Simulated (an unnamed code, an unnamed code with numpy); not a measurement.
# BP: gap against V/V0, fitted and tested on a withheld row

System: BP, 1 B and 1 P in the cell, space group F-43m. Cell as run: a = 3.209, b = 3.209, c = 3.209 Å, angles 60.0, 60.0, 60.0°, 2 atoms. From the study “BP: band edges against volume”.

Method: DFT LDA, scalar-relativistic, plane waves, PAW (unnamed code). Settings shared by all rows: cutoff 420 eV, 10×10×10 k-mesh, Gaussian occupations. A parabola through the 4 points from -13.3 to 5.6 GPa with the conduction minimum at Γ–X gives a gap of 1.14 eV and a slope of -7 meV/GPa at zero pressure. Semilocal functionals usually give gaps that are too small, and light masses that are too light along with them. Without spin–orbit coupling the valence top is threefold; the coupling would split off one band and change the heavy-hole masses.

The table, with one value held back:

| V/V0 | gap (eV) |
| --- | --- |
| 0.85 | 0.9629 |
| 0.9 | ? |
| 0.94 | 1.1052 |
| 0.97 | 1.1461 |
| 1.03 | 1.2185 |
| 1.06 | 1.2519 |

Q: What gap should the row at V/V0 = 0.9 hold? Fit a suitable law to the other rows.

**Law.** While the same band edges bound the gap, it moves smoothly with the deformation; a parabola in u = ln(V/0.97) holds the slope and its change. In symbols, E_g = c0 + c1 u + c2 u², with gap in eV.

**Fit.** Least squares on 5 rows gives c0 = 1.14592, c1 = 1.26948 and c2 = -0.879799.

| V/V0 | u | computed | fit | computed − fit |
| --- | --- | --- | --- | --- |
| 0.85 | -0.13206 | 0.9629 | 0.96293 | -0.00003 |
| 0.94 | -0.031416 | 1.1052 | 1.10517 | 0.00003 |
| 0.97 | 0 | 1.1461 | 1.14592 | 0.00018 |
| 1.03 | 0.060018 | 1.2185 | 1.21894 | -0.00044 |
| 1.06 | 0.088728 | 1.2519 | 1.25163 | 0.00027 |

The slope at u = 0 is 1.27 eV per unit of ln V, the volume deformation potential of the gap.

**Prediction.** At V/V0 = 0.9, u = -0.074901, so the law predicts 1.04590 eV. The computed value is 1.0468 eV, 0.00090 above the prediction (0.1 % of it). The row lies between fitted rows, so this is an interpolation. The miss is 3.7 times the rms residual of the fit, 0.00025.

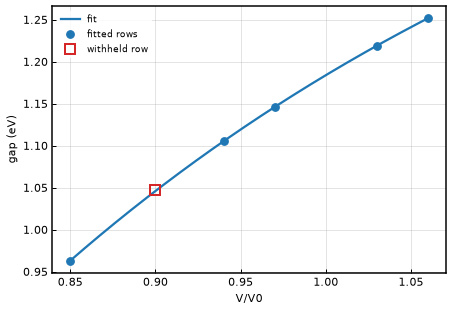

The rows, the fitted law and the withheld row.

Measured cost of this study's runs, whether or not they are used above (unnamed code, LDA, BP, 2 atoms, cutoff 420 eV), all on 4 threads of Arm Neoverse V2, shared host:

| run | k-mesh | dense mesh | runs | wall time |
| --- | --- | --- | --- | --- |
| SCF | 6×6×6 | – | 1 | 0.24 s |
| SCF | 10×10×10 | – | 7 | 0.35 to 0.46 s each |
| SCF, dense-mesh levels and bands, from a saved state | 10×10×10 | 18×18×18 | 5 | 1.2 to 1.3 s each |
| SCF and states at listed k-points, from a saved state | 10×10×10 | – | 18 | 0.49 to 0.88 s each |
| SCF, dense-mesh levels and bands, from a saved state | 10×10×10 | 20×20×20 | 1 | 1.3 s |

[Hosts, paths, dates, database ids (printed as entryN), source tags and the programs' standing remarks are cut or masked in the printed files.]
